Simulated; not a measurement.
# Hg: energies, forces and stress near the listed structure, part 2 of 2

Aim: see how energy, forces, stress and gap of Hg answer to further strains and shifts, swapped elements, distortions that keep the symmetry. Nothing is relaxed unless a step says so.

DFT PBE, scalar-relativistic, plane waves, PAW. The steps go on from the part before.

### Step 6. One element swapped, cell strained: Hg → Zn

Contents of input.yaml:

```yaml
crystal:
  lattice:
    - [-2.7763641986, 2.7763641986, 1.3551235717]
    - [2.7763641986, -2.7763641986, 1.3551235717]
    - [2.7763641986, 2.7763641986, -1.3551235717]
  atoms:
    - { symbol: Zn, position: [0.75, 0.25, 0.5] }
    - { symbol: Zn, position: [0.0, 0.0, 0.0] }
basis:
  ecutwfc: 420
kpoints:
  mp_grid: { grid: [18, 18, 18] }
hamiltonian:
  xc: pbe
scf:
  occupations: { method: gaussian, width: 0.1 }
output:
  forces: true
  stress: true
  eigenvalues: true
  populations: true
  write_density: true
  write_potential: true
  elf: true
  volumetric_format: npy
```

Launch:

```console
$ dft run input.yaml --threads 1 --pin off --max-ram 1331MiB --backend cpu --events-out ev --progress --plain --runs-dir out
```

Log, shortened:

```text
Warning: RAYON_NUM_THREADS=1 ignored (pool sized by the plan → 1); use --threads N
[...]
Pseudopotentials: kind: paw
Pseudopotential: Zn, paw, valence charge 12, recommended cutoff 420 eV (normal), Zn.paw
Functional definition: PBE
[...]
Crystal: 2 atoms, lattice volume = 41.782 Å³
Basis set: ecut = 420 eV, 813 PW (Γ), exchange–correlation on 60×60×60 points (8 copies of the dense FFT grid, shifted against one another)
Bands: 16, of which v1, the nominal top of the filled ones, is band 12 counted from 1 (11 counted from 0)
Symmetry: 16 space group operations
Space group: I41/amd (ITA 141), of the structure as read, at distance tolerance 3.5e-5 Å
k-points: 480 of 5832
[...]
SCF iter   1: F=—  HF=-6637.542848 eV  |F-HF|=—  |Δ(HF+E_count)|=         —  Δρ=3.12e-3  dr2=2.37e-3  ethr=1.77e-3  ⟨swp⟩=5.5  Hψ=36982  notcnv=0
[...]
SCF iter   6: F=-6637.541635 eV  HF=-6637.541635 eV  |F-HF|=7.53e-8  |Δ(HF+E_count)|=   1.20e-7  Δρ=1.70e-5  dr2=6.83e-8  ethr=1.36e-10  ⟨swp⟩=5.6  Hψ=47481  notcnv=0
[...]
SCF converged after 6 iterations
Free energy (F): -6637.541635 eV
[...]
E sigma→0 (E₀):  -6637.539633 eV
Entropy (-TS):   -0.004002 eV (-2.001 meV/atom)
Fermi energy:    6.829994 eV
[...]
--- Forces (eV/Å), atoms counted from 1 ---
  atom   1  Zn    -0.00000000    -0.00000000     0.00000000
  atom   2  Zn    -0.00000000     0.00000000     0.00000000
[...]
--- Stress (GPa, compression-positive) ---
       -5.412845      -0.000000       0.000000
       -0.000000      -5.412845       0.000000
        0.000000      -0.000000      -6.457485
  P = ⅓ Tr σ = -5.7611 GPa (-57.611 kbar)
--- Band table (eV; the first three rows and the last of 480) ---
  k-point 0: bands = ["-1.2782", "-0.5643", "-0.5031", "-0.4841", "-0.4672", "0.1472", "0.1472", "0.1524", "0.1524", "0.1911", "0.3374", "8.1793", "8.1793", "8.2449", "12.5797", "17.5501"]
[...]
--- Löwdin populations: 2 sites ---
  site symbol       q [e]
     0     Zn     11.6010
     1     Zn     11.6010
  spilling = 0.033247 (of n_electrons = 24.000000)
```

Run time: 43 s. Hardware: 1 thread of an x86-64 CPU, shared host; peak memory 0.54 GiB.

By site:

```csv
atom,Löwdin electrons
Zn1,11.60
Zn2,11.60
```

The Löwdin counts miss 0.80 of the 24 electrons, which the atomic orbitals do not span, so they are no charges.

Axes a, b and c in the maps are those of this run's conventional cell (a, b, c = 5.553, 5.553, 2.710 Å).

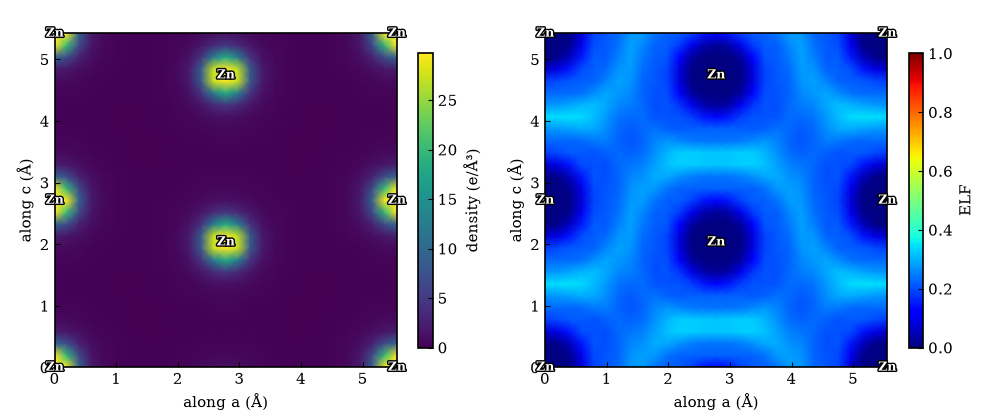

Density (left) and ELF (right) in a lattice plane of the grid's cell (edges 5.55 and 2.71 Å, at 0.000 of the third edge), which holds Zn. Only atoms in the plane are labelled; the density scale stops at 29.72 e/Å³. Both are smooth fields of the valence electrons: close to the nuclei they are not physical.

### Step 7. Substitution of an element, cell strained: Hg → Zn, first probe

Against the listed cell: Zn takes all sites of Hg, and lengths are scaled by 0.955 as a first guess of the size; strain xx, yy, zz, yz, xz, xy = +2.7, +2.7, +2.7, +0.0, +0.0, +0.0 %.

Contents of input.yaml:

```yaml
crystal:
  lattice:
    - [-2.8713921058, 2.8713921058, 1.5412265884]
    - [2.8713921058, -2.8713921058, 1.5412265884]
    - [2.8713921058, 2.8713921058, -1.5412265884]
  atoms:
    - { symbol: Zn, position: [0.75, 0.25, 0.5] }
    - { symbol: Zn, position: [0.0, 0.0, 0.0] }
basis:
  ecutwfc: 420
kpoints:
  mp_grid: { grid: [6, 6, 6] }
hamiltonian:
  xc: pbe
scf:
  occupations: { method: gaussian, width: 0.1 }
output:
  forces: true
  stress: true
  eigenvalues: true
```

Launch:

```console
$ dft run input.yaml --threads 1 --pin off --max-ram 1331MiB --backend cpu --events-out ev --progress --plain --runs-dir out
```

Log, shortened:

```text
[...]
SCF converged after 6 iterations
Free energy (F): -6637.191141 eV
[...]
E sigma→0 (E₀):  -6637.188237 eV
Entropy (-TS):   -0.005807 eV (-2.904 meV/atom)
Fermi energy:    5.135610 eV
[...]
--- Forces (eV/Å), atoms counted from 1 ---
  atom   1  Zn     0.00000000     0.00000000     0.00000000
  atom   2  Zn     0.00000000     0.00000000     0.00000000
[...]
--- Stress (GPa, compression-positive) ---
       -6.683278       0.000000       0.000000
        0.000000      -6.683278       0.000000
        0.000000       0.000000      -7.498944
  P = ⅓ Tr σ = -6.9552 GPa (-69.552 kbar)
--- Band table (eV; the first three rows and the last of 30) ---
  k-point 0: bands = ["-2.0924", "-2.0670", "-2.0600", "-1.9914", "-1.9767", "-1.6855", "-1.6855", "-1.6769", "-1.6769", "-1.5755", "-1.4686", "6.3314", "6.7850", "6.7850", "10.7850", "15.2710"]
[...]
```

Wall time 3.9 s (1 thread of an x86-64 CPU, shared host); peak memory 0.33 GiB.

### Step 8. One element swapped, cell strained: Hg → Zn

Changes to input.yaml since step 7:

```diff
@@ -11,3 +11,3 @@
 kpoints:
-  mp_grid: { grid: [6, 6, 6] }
+  mp_grid: { grid: [16, 16, 16] }
 hamiltonian:
```

Launch:

```console
$ dft run input.yaml --threads 1 --pin off --max-ram 1331MiB --backend cpu --events-out ev --progress --plain --runs-dir out
```

Log, shortened:

```text
Warning: RAYON_NUM_THREADS=1 ignored (pool sized by the plan → 1); use --threads N
[...]
[... 3 set-up lines as earlier in the session ...]
[...]
Crystal: 2 atoms, lattice volume = 50.829 Å³
Basis set: ecut = 420 eV, 989 PW (Γ), exchange–correlation on 60×60×60 points (8 copies of the dense FFT grid, shifted against one another)
Bands: 16, of which v1, the nominal top of the filled ones, is band 12 counted from 1 (11 counted from 0)
[... 2 set-up lines as earlier in the session ...]
k-points: 349 of 4096
[...]
SCF iter   1: F=—  HF=-6637.157317 eV  |F-HF|=—  |Δ(HF+E_count)|=         —  Δρ=2.48e-3  dr2=1.54e-3  ethr=1.77e-3  ⟨swp⟩=5.4  Hψ=26867  notcnv=0
[...]
SCF iter   7: F=-6637.156662 eV  HF=-6637.156662 eV  |F-HF|=2.57e-9  |Δ(HF+E_count)|=   5.50e-8  Δρ=3.65e-6  dr2=4.18e-9  ethr=4.17e-10  ⟨swp⟩=4.7  Hψ=20619  notcnv=0
[...]
SCF converged after 7 iterations
Free energy (F): -6637.156662 eV
[...]
E sigma→0 (E₀):  -6637.154060 eV
Entropy (-TS):   -0.005203 eV (-2.602 meV/atom)
Fermi energy:    4.971389 eV
[...]
--- Forces (eV/Å), atoms counted from 1 ---
  atom   1  Zn     0.00000000     0.00000000     0.00000000
  atom   2  Zn     0.00000000     0.00000000     0.00000000
[...]
--- Stress (GPa, compression-positive) ---
       -6.396834       0.000000       0.000000
        0.000000      -6.396834       0.000000
        0.000000       0.000000      -6.949033
  P = ⅓ Tr σ = -6.5809 GPa (-65.809 kbar)
--- Band table (eV; the first three rows and the last of 349) ---
  k-point 0: bands = ["-2.0805", "-2.0628", "-2.0482", "-1.9805", "-1.9655", "-1.6740", "-1.6740", "-1.6654", "-1.6654", "-1.5632", "-1.4562", "6.3364", "6.7890", "6.7890", "10.7908", "15.2751"]
[...]
```

Run time: 31 s. Hardware: 1 thread of an x86-64 CPU, shared host; peak memory 0.52 GiB.

### Step 9. Substitution of an element, cell strained: Hg → Mg, first probe

The change: Mg takes all sites of Hg, and lengths are scaled by 1.041 as a first guess of the size; strain xx, yy, zz, yz, xz, xy = +5.7, +5.7, -3.3, +0.0, +0.0, +0.0 %.

Contents of input.yaml:

```yaml
crystal:
  lattice:
    - [-3.222886429, 3.222886429, 1.582572426]
    - [3.222886429, -3.222886429, 1.582572426]
    - [3.222886429, 3.222886429, -1.582572426]
  atoms:
    - { symbol: Mg, position: [0.75, 0.25, 0.5] }
    - { symbol: Mg, position: [0.0, 0.0, 0.0] }
basis:
  ecutwfc: 420
kpoints:
  mp_grid: { grid: [6, 6, 6] }
hamiltonian:
  xc: pbe
scf:
  occupations: { method: gaussian, width: 0.1 }
output:
  forces: true
  stress: true
  eigenvalues: true
```

Launch:

```console
$ dft run input.yaml --threads 1 --pin off --max-ram 1331MiB --backend cpu --events-out ev --progress --plain --runs-dir out
```

Log, shortened:

```text
[...]
SCF converged after 6 iterations
Free energy (F): -3846.890544 eV
[...]
E sigma→0 (E₀):  -3846.888044 eV
Entropy (-TS):   -0.004999 eV (-2.500 meV/atom)
Fermi energy:    2.941223 eV
[...]
--- Forces (eV/Å), atoms counted from 1 ---
  atom   1  Mg    -0.00000000     0.00000000     0.00000000
  atom   2  Mg     0.00000000    -0.00000000     0.00000000
[...]
--- Stress (GPa, compression-positive) ---
       -4.193321       0.000000       0.000000
        0.000000      -4.193321       0.000000
        0.000000       0.000000      -2.450478
  P = ⅓ Tr σ = -3.6124 GPa (-36.124 kbar)
--- Band table (eV; the first three rows and the last of 30) ---
  k-point 0: bands = ["-73.3470", "-73.3460", "-40.1131", "-40.1131", "-40.1041", "-40.1041", "-40.0831", "-40.0830", "-2.4475", "4.2292", "4.2292", "4.3046", "5.8654", "10.5317"]
[...]
```

Run time: 3.2 s. Hardware: 1 thread of an x86-64 CPU, shared host; peak memory 0.33 GiB.

### Step 10. One element swapped, cell strained: Hg → Mg

Changes to input.yaml since step 9:

```diff
@@ -11,3 +11,3 @@
 kpoints:
-  mp_grid: { grid: [6, 6, 6] }
+  mp_grid: { grid: [14, 14, 14] }
 hamiltonian:
```

Launch:

```console
$ dft run input.yaml --threads 1 --pin off --max-ram 1331MiB --backend cpu --events-out ev --progress --plain --runs-dir out
```

Log, shortened:

```text
Warning: RAYON_NUM_THREADS=1 ignored (pool sized by the plan → 1); use --threads N
[...]
[... 1 set-up line as earlier in the session ...]
Pseudopotential: Mg, paw, valence charge 10, recommended cutoff 420 eV (normal), Mg.paw
[... 1 set-up line as earlier in the session ...]
[...]
Crystal: 2 atoms, lattice volume = 65.753 Å³
Basis set: ecut = 420 eV, 1237 PW (Γ), exchange–correlation on 72×72×72 points (8 copies of the dense FFT grid, shifted against one another)
Bands: 14, of which v1, the nominal top of the filled ones, is band 10 counted from 1 (9 counted from 0)
[... 1 set-up line as earlier in the session ...]
Space group: I41/amd (ITA 141), of the structure as read, at distance tolerance 4.0e-5 Å
k-points: 244 of 2744
[...]
SCF iter   1: F=—  HF=-3846.854916 eV  |F-HF|=—  |Δ(HF+E_count)|=         —  Δρ=3.17e-4  dr2=5.66e-5  ethr=1.77e-3  ⟨swp⟩=5.5  Hψ=17709  notcnv=0
[...]
SCF iter   6: F=-3846.854268 eV  HF=-3846.854268 eV  |F-HF|=2.21e-10  |Δ(HF+E_count)|=   1.19e-8  Δρ=1.00e-6  dr2=9.92e-10  ethr=1.05e-10  ⟨swp⟩=2.4  Hψ=10843  notcnv=0
[...]
SCF converged after 6 iterations
Free energy (F): -3846.854268 eV
[...]
E sigma→0 (E₀):  -3846.851249 eV
Entropy (-TS):   -0.006037 eV (-3.019 meV/atom)
Fermi energy:    3.051606 eV
[...]
--- Forces (eV/Å), atoms counted from 1 ---
  atom   1  Mg     0.00000000    -0.00000000     0.00000000
  atom   2  Mg     0.00000000     0.00000000     0.00000000
[...]
--- Stress (GPa, compression-positive) ---
       -4.052907       0.000000       0.000000
        0.000000      -4.052907       0.000000
       -0.000000       0.000000      -2.973758
  P = ⅓ Tr σ = -3.6932 GPa (-36.932 kbar)
--- Band table (eV; the first three rows and the last of 244) ---
  k-point 0: bands = ["-73.3626", "-73.3616", "-40.1276", "-40.1276", "-40.1186", "-40.1186", "-40.1005", "-40.1004", "-2.4497", "4.2277", "4.2277", "4.2989", "5.8658", "10.5306"]
[...]
```

Wall time 17 s (1 thread of an x86-64 CPU, shared host); peak memory 0.48 GiB.

### Step 11. All points side by side

The summary covers parts 1 to 2.

| step | case | energy (meV/atom) | pressure (GPa) | largest force (eV/Å) | gap on the mesh (eV) |
| --- | --- | --- | --- | --- | --- |
| 2 | a change within the space group | +0.0 | 3.0 | 0.00 | 0.00 |
| 3 | a distortion that keeps the symmetry | -15.5 | 0.5 | 0.00 | 0.00 |
| 4 | a change within a subgroup | -22.7* | 0.6 | 0.00 | 0.00 |
| 6 | one element swapped, cell strained: Hg → Zn | n/a | -5.8 | 0.00 | 0.00 |
| 8 | one element swapped, cell strained: Hg → Zn | n/a | -6.6 | 0.00 | 0.00 |
| 10 | one element swapped, cell strained: Hg → Mg | n/a | -3.7 | 0.00 | 0.00 |

Energies are counted from step 2, with the smearing taken to zero; a star marks another k mesh, which can shift energies by itself, so starred rows don't rank against the others. Other atoms or functionals have another zero of energy (n/a). A gap of 0.00 means none on the mesh at this level.

What this shows: The distorted cells of the listed formula and level show no gap on the mesh. Spin-orbit coupling is left out for Hg.
